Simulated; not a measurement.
# Atoms in BaZnAsF

BaZnAsF, tetragonal, space group P4/nmm (No. 129); a = 4.269 Å and c = 9.619 Å. This is the relaxed structure, by PBE.

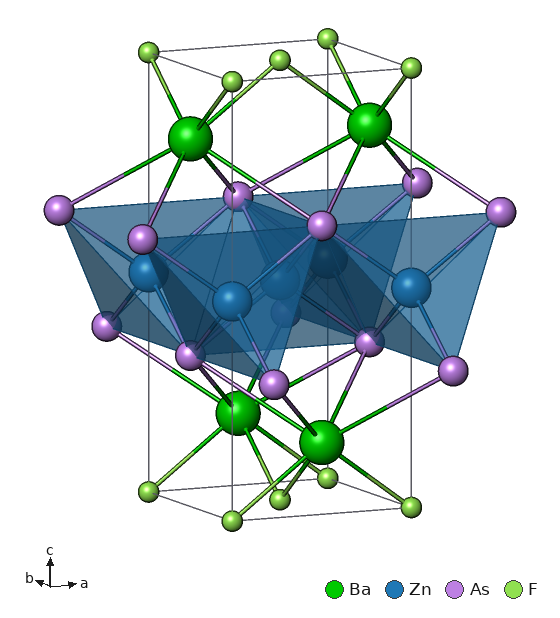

The Zn atoms sit inside the shaded polyhedra. Thin lines mark the conventional cell. Atoms beyond the cell are drawn where they complete the neighbours of those inside.

Each Ba has four F and four As neighbours, four at 2.65 Å and four at 3.48 Å, at the corners of a distorted square antiprism. Each Zn has four As neighbours, 2.61 Å away, at the corners of a regular tetrahedron. The ZnAs₄ tetrahedra share edges and corners with one another. Each As is bound to four Ba and four Zn. Each F is bound to four Ba. The bonds link all atoms into one three-dimensional net.

The conventional cell holds 2 formula units in 175.3 Å³, which makes a density of 5.62 g/cm³.

The run (cell relaxation, PBE, BaZnAsF, 8 atoms, k-mesh 8×8×4, cutoff 420 eV) took 39 s on 4 threads of AMD EPYC 9R14 (Zen 4), shared host.
